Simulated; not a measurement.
# FH₆NSi₂Sn: one molecule under many settings, part 2 of 2

Gaussian basis; the settings change from run to run. Earlier steps stand in the parts before.

## 7. SPW92/def2-SVPD

Options: unrestricted orbitals, a grid of angular degree 11.

Input file in.yaml:

```yaml
crystal:
  periodic: [false, false, false]
  atoms:
    - {symbol: F, position_ang: [-0.965037, 2.894275, -0.068032]}
    - {symbol: Sn, position_ang: [-1.317211, 1.575220, 1.328248]}
    - {symbol: N, position_ang: [-0.236681, 0.167136, 0.315174]}
    - {symbol: Si, position_ang: [-0.074772, -1.417134, 0.988447]}
    - {symbol: Si, position_ang: [0.520174, 0.543916, -1.212497]}
    - {symbol: H, position_ang: [-0.652539, -2.468674, 0.109187]}
    - {symbol: H, position_ang: [1.342543, -1.772725, 1.266672]}
    - {symbol: H, position_ang: [-0.823770, -1.420912, 2.281624]}
    - {symbol: H, position_ang: [1.533181, 1.619382, -1.078732]}
    - {symbol: H, position_ang: [-0.475079, 0.920443, -2.246117]}
    - {symbol: H, position_ang: [1.214493, -0.697929, -1.663374]}
basis:
  gaussian: {orbitals: def2-SVPD, final_grid: {core_spheres: 5, valence_spheres: 4, degree: 11}}
magnetization: {spin_polarized: true, initial_magnetization: 0}
hamiltonian: {xc: {name: SPW92}}
output: {forces: true}
```

Started as:

```sh
> dft run in.yaml --threads 4 --pin off --events-out ev --progress --plain --max-ram 11315MiB
```

The log of the run (excerpt; [...] marks lines left out):

```text
Functional definition: SPW92
  name "SPW92"
  cite "Dirac, Proc. Camb. Phil. Soc. 26, 376 (1930) doi:10.1017/S0305004100016108"
  cite "Slater, Phys. Rev. 81, 385 (1951) doi:10.1103/PhysRev.81.385"
  cite "Perdew & Wang, Phys. Rev. B 45, 13244 (1992) doi:10.1103/PhysRevB.45.13244"
[...]
1553 factors; their error is unknown
[...]
mean field -25782.84255195 eV, -947.5019875459 hartree, gradient 3.5e-5 eV, S^2 0.000000; 0 other end points of the search recorded, 0 dependent functions left out
[...]
reference -25782.84260351 eV, -947.5019894407 hartree; 36, 36 occupied and 135, 135 virtual orbitals, 1553 factors
Total energy: -25782.84260351 eV, -947.5019894407 hartree
Atom 0 at    -0.965037     2.894275    -0.068032 Å, force     0.353199     0.228440    -0.740295 eV/Å
Atom 1 at    -1.317211     1.575220     1.328248 Å, force    -0.436473    -0.249297     0.896138 eV/Å
Atom 2 at    -0.236681     0.167136     0.315174 Å, force    -0.084818     0.229697     0.008055 eV/Å
Atom 3 at    -0.074772    -1.417134     0.988447 Å, force     0.020666    -0.281688     0.134378 eV/Å
Atom 4 at     0.520174     0.543916    -1.212497 Å, force     0.055047     0.240542    -0.240177 eV/Å
Atom 5 at    -0.652539    -2.468674     0.109187 Å, force    -0.121915    -0.213716    -0.243110 eV/Å
Atom 6 at     1.342543    -1.772725     1.266672 Å, force     0.341225    -0.051832     0.025917 eV/Å
Atom 7 at    -0.823770    -1.420912     2.281624 Å, force    -0.161828    -0.002906     0.280624 eV/Å
Atom 8 at     1.533181     1.619382    -1.078732 Å, force     0.194650     0.261337     0.049954 eV/Å
Atom 9 at    -0.475079     0.920443    -2.246117 Å, force    -0.237047     0.110907    -0.200668 eV/Å
Atom 10 at     1.214493    -0.697929    -1.663374 Å, force     0.077293    -0.271483     0.029183 eV/Å
Dipole moment:    -0.172629    -0.210383     0.422848 e Å
```

It took 1.4 s on 4 threads of Arm Neoverse V1, shared host.

Largest force 1.027 eV/Å, dipole 2.42 D, ⟨S²⟩ 0.000.

## 8. revPBE/def2-SVP

Options: atoms shaken by 0.15 Å, finite nuclei, high accuracy.

Input file in.yaml:

```yaml
crystal:
  periodic: [false, false, false]
  atoms:
    - {symbol: F, position_ang: [-1.255974, 2.901567, 0.073584]}
    - {symbol: Sn, position_ang: [-1.231548, 1.289948, 1.252863]}
    - {symbol: N, position_ang: [-0.081970, -0.169709, 0.099107]}
    - {symbol: Si, position_ang: [0.081858, -1.538055, 0.964686]}
    - {symbol: Si, position_ang: [0.502338, 0.635660, -1.299760]}
    - {symbol: H, position_ang: [-0.741375, -2.550443, -0.001997]}
    - {symbol: H, position_ang: [1.326003, -1.799188, 1.184972]}
    - {symbol: H, position_ang: [-0.628842, -1.199467, 2.171516]}
    - {symbol: H, position_ang: [1.578380, 1.498173, -1.080719]}
    - {symbol: H, position_ang: [-0.492628, 0.978696, -2.050010]}
    - {symbol: H, position_ang: [1.249204, -0.806342, -1.431205]}
basis:
  gaussian: {orbitals: def2-SVP, nuclear_model: gaussian}
hamiltonian: {xc: {name: revPBE}}
accuracy: high
output: {forces: true}
```

Same command.

The log of the run (excerpt; [...] marks lines left out):

```text
Functional definition: revPBE
  name "revPBE"
  cite "Zhang & Yang, Phys. Rev. Lett. 80, 890 (1998) doi:10.1103/PhysRevLett.80.890"
  cite "Perdew, Burke & Ernzerhof, Phys. Rev. Lett. 77, 3865 (1996) doi:10.1103/PhysRevLett.77.3865"
[...]
2800 factors; integrals over basis functions are off by at most 1.1e-8 eV
[...]
mean field -25878.57983933 eV, -951.0202679640 hartree, gradient 9.2e-8 eV, S^2 0.000000; 0 other end points of the search recorded, 0 dependent functions left out
[...]
reference -25878.57984425 eV, -951.0202681449 hartree; 36, 36 occupied and 84, 84 virtual orbitals, 2800 factors
Total energy: -25878.57984425 eV, -951.0202681449 hartree
Atom 0 at    -1.255974     2.901567     0.073584 Å, force     0.318024    -0.094934    -0.497258 eV/Å
Atom 1 at    -1.231548     1.289948     1.252863 Å, force    -0.316613    -0.480508     0.838671 eV/Å
Atom 2 at    -0.081970    -0.169709     0.099107 Å, force    -2.277552     5.723593     0.393354 eV/Å
Atom 3 at     0.081858    -1.538055     0.964686 Å, force    -5.393409    -2.468439    -1.895485 eV/Å
Atom 4 at     0.502338     0.635660    -1.299760 Å, force     4.463446    -5.596244     2.296463 eV/Å
Atom 5 at    -0.741375    -2.550443    -0.001997 Å, force     0.888881     0.118187     1.335106 eV/Å
Atom 6 at     1.326003    -1.799188     1.184972 Å, force     5.588551    -1.757690     1.176234 eV/Å
Atom 7 at    -0.628842    -1.199467     2.171516 Å, force    -0.699159    -0.312739     1.506427 eV/Å
Atom 8 at     1.578380     1.498173    -1.080719 Å, force     1.442949     1.896360     0.210658 eV/Å
Atom 9 at    -0.492628     0.978696    -2.050010 Å, force    -4.008060     1.675388    -3.647975 eV/Å
Atom 10 at     1.249204    -0.806342    -1.431205 Å, force    -0.007057     1.297026    -1.716196 eV/Å
Dipole moment:    -0.069172    -0.063689     0.333884 e Å
```

Wall time 6 s (4 threads of Arm Neoverse V1, shared host); peak memory 0.41 GiB.

Largest force 7.518 eV/Å, dipole 1.67 D.

## 9. rPW86-PBE/STO-3G

This run has charge -1, multiplicity 2.

Input file in.yaml:

```yaml
crystal:
  periodic: [false, false, false]
  atoms:
    - {symbol: F, position_ang: [-0.965037, 2.894275, -0.068032]}
    - {symbol: Sn, position_ang: [-1.317211, 1.575220, 1.328248]}
    - {symbol: N, position_ang: [-0.236681, 0.167136, 0.315174]}
    - {symbol: Si, position_ang: [-0.074772, -1.417134, 0.988447]}
    - {symbol: Si, position_ang: [0.520174, 0.543916, -1.212497]}
    - {symbol: H, position_ang: [-0.652539, -2.468674, 0.109187]}
    - {symbol: H, position_ang: [1.342543, -1.772725, 1.266672]}
    - {symbol: H, position_ang: [-0.823770, -1.420912, 2.281624]}
    - {symbol: H, position_ang: [1.533181, 1.619382, -1.078732]}
    - {symbol: H, position_ang: [-0.475079, 0.920443, -2.246117]}
    - {symbol: H, position_ang: [1.214493, -0.697929, -1.663374]}
basis:
  gaussian: {orbitals: STO-3G}
total_charge: -1
magnetization: {spin_polarized: true, initial_magnetization: 1}
hamiltonian: {xc: {name: rPW86-PBE}}
```

The command is unchanged.

The log of the run:

```text
Functional definition: rPW86-PBE
  name "rPW86-PBE"
  cite "Murray, Lee & Langreth, J. Chem. Theory Comput. 5, 2754 (2009) doi:10.1021/ct900365q"
  cite "Perdew, Burke & Ernzerhof, Phys. Rev. Lett. 77, 3865 (1996) doi:10.1103/PhysRevLett.77.3865"
  parent pbe
  exchange = rpw86_x
  correlation = pbe_c
786 factors; integrals over basis functions are off by at most 4.3e-5 eV
mean field evaluation 1: about -182187.4246 eV, gradient 2.6e1 eV
mean field evaluation 2: about -182184.5261 eV, gradient 3.2e1 eV
mean field evaluation 4: about -182192.2957 eV, gradient 9.8e-1 eV
mean field evaluation 8: about -182192.2322 eV, gradient 1.1e-1 eV
mean field -182192.23229672 eV, -6695.4410425739 hartree, gradient 2.9e-5 eV, S^2 0.750558; 0 other end points of the search recorded, 0 dependent functions left out
reference -182192.23238611 eV, -6695.4410458590 hartree; 51, 50 occupied and 10, 11 virtual orbitals, 786 factors
Total energy: -182192.23238611 eV, -6695.4410458590 hartree
```

Wall time 3.3 s (4 threads of Arm Neoverse V1, shared host); peak memory 0.29 GiB.

⟨S²⟩ 0.751.

## 10. MP2/ANO-RCC-VTZP

Options: atoms shaken by 0.03 Å, correlated electrons set to all.

Input file in.yaml:

```yaml
crystal:
  periodic: [false, false, false]
  atoms:
    - {symbol: F, position_ang: [-0.976491, 2.912593, -0.101867]}
    - {symbol: Sn, position_ang: [-1.331244, 1.543203, 1.376997]}
    - {symbol: N, position_ang: [-0.231894, 0.161600, 0.303431]}
    - {symbol: Si, position_ang: [-0.110930, -1.462392, 1.010632]}
    - {symbol: Si, position_ang: [0.494714, 0.583563, -1.221176]}
    - {symbol: H, position_ang: [-0.633497, -2.465542, 0.127795]}
    - {symbol: H, position_ang: [1.344521, -1.836269, 1.325648]}
    - {symbol: H, position_ang: [-0.821031, -1.425462, 2.265865]}
    - {symbol: H, position_ang: [1.542926, 1.648082, -1.079710]}
    - {symbol: H, position_ang: [-0.501133, 0.929528, -2.263218]}
    - {symbol: H, position_ang: [1.193204, -0.692107, -1.681206]}
basis:
  gaussian: {orbitals: ANO-RCC-VTZP}
hamiltonian: {xc: {name: HF}}
correlation: {method: mp2, electrons: all}
output: {forces: true}
```

The command is unchanged.

The log of the run (excerpt; [...] marks lines left out):

```text
Functional definition: HF
  name "HF"
  cite "Fock, Z. Phys. 61, 126 (1930) doi:10.1007/BF01340294"
  parent pbe
[...]
1797 factors; integrals over basis functions are off by at most 8.5e-4 eV
[...]
mean field -188044.32932054 eV, -6910.5016415057 hartree, gradient 1.1e-6 eV, S^2 0.000000; 0 other end points of the search recorded, 0 dependent functions left out
reference -188044.32932054 eV, -6910.5016415057 hartree; 50, 50 occupied and 230, 230 virtual orbitals, 1797 factors
second order -43.01279758 eV of doubles, -0.00000000 eV of singles
[...]
Total energy: -188087.34211813 eV, -6912.0823326617 hartree
Relativity: scalar
Atom 0 at    -0.976491     2.912593    -0.101867 Å, force    -0.258916    -0.997535     1.088395 eV/Å
Atom 1 at    -1.331244     1.543203     1.376997 Å, force     0.825220     0.345657    -1.659676 eV/Å
Atom 2 at    -0.231894     0.161600     0.303431 Å, force    -0.540047    -0.382453     1.022240 eV/Å
Atom 3 at    -0.110930    -1.462392     1.010632 Å, force     1.790709     1.225503    -0.426159 eV/Å
Atom 4 at     0.494714     0.583563    -1.221176 Å, force     0.657574    -0.355218    -0.395244 eV/Å
Atom 5 at    -0.633497    -2.465542     0.127795 Å, force    -0.363380    -0.471490    -0.364291 eV/Å
Atom 6 at     1.344521    -1.836269     1.325648 Å, force    -0.996354     0.290415    -0.232920 eV/Å
Atom 7 at    -0.821031    -1.425462     2.265865 Å, force    -0.459667     0.041986     0.517664 eV/Å
Atom 8 at     1.542926     1.648082    -1.079710 Å, force    -0.510115    -0.394000    -0.049500 eV/Å
Atom 9 at    -0.501133     0.929528    -2.263218 Å, force     0.183208     0.020617     0.288487 eV/Å
Atom 10 at     1.193204    -0.692107    -1.681206 Å, force    -0.328232     0.676518     0.211005 eV/Å
Dipole moment:    -0.316735    -0.294383     0.647737 e Å
```

Run time: 61 s. Hardware: 4 threads of Arm Neoverse V1, shared host; peak memory 1.7 GiB.

Largest force 2.211 eV/Å, dipole 3.74 D.

## 11. The runs in one table

| level | charge | multiplicity | geometry | functions | energy (eV) | time |
| --- | --- | --- | --- | --- | --- | --- |
| PBE0/STO-3G | 0 | 1 | relaxed | 61 | -182126.119 | 1.8 s |
| CAM-B3LYP/def2-TZVP | 1 | 2 | relaxed | 222 | -25885.671 | 31 s |
| wB97/def2-SVPD | 0 | 1 | shaken | 171 | -25883.696 | 9 s |
| r2SCAN0/def2-mTZVP | 0 | 1 | relaxed | 136 | -25892.762 | 16 s |
| r2SCAN0/ANO-RCC-VTZP | 0 | 1 | relaxed | 280 | -188168.319 | 22 s |
| SPW92/def2-SVPD | 0 | 1 | relaxed | 171 | -25782.843 | 1.4 s |
| revPBE/def2-SVP | 0 | 1 | shaken | 120 | -25878.580 | 6 s |
| rPW86-PBE/STO-3G | -1 | 2 | relaxed | 61 | -182192.232 | 3.3 s |
| MP2/ANO-RCC-VTZP | 0 | 1 | shaken | 280 | -188087.342 | 61 s |

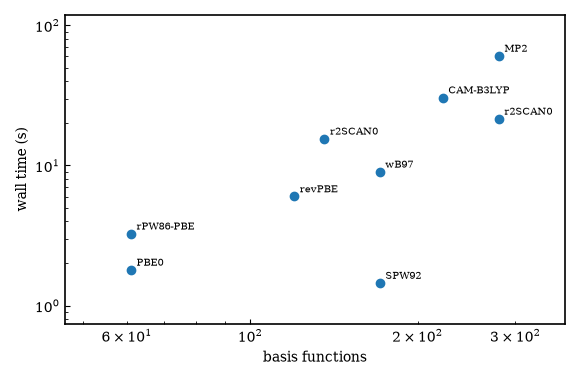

Wall time against the number of basis functions (shared host).

## 12. Outcome

This closing draws on all 2 parts.

| quantity | value |
| --- | --- |
| runs | 9 |
| quickest | SPW92/def2-SVPD, 1.4 s |
| slowest | MP2/ANO-RCC-VTZP, 61 s |
| spread of total energies, same state and geometry | 162385.5 eV |
| dipole, same state and geometry | 0.34 to 2.70 D |

What this shows: Run time spans a factor of 42, from SPW92/def2-SVPD to MP2/ANO-RCC-VTZP. The jobs differ in tasks and options as well as level. The totals spread over 162385 eV; they can't be compared across methods or bases. Some of these runs are scalar-relativistic and others not, which shifts the totals of all-electron atoms past neon by several eV an atom and more; core potentials, where a basis has them, take the core out of the total altogether. At the PBE0-D4/def2-TZVP geometry and in the same state, the sound runs without point charges leave forces up to 2.85 eV/Å (PBE0/STO-3G), against 7.8 eV/Å where the atoms were moved. At that geometry and state the dipole changes by 688 % between the lowest and highest value.
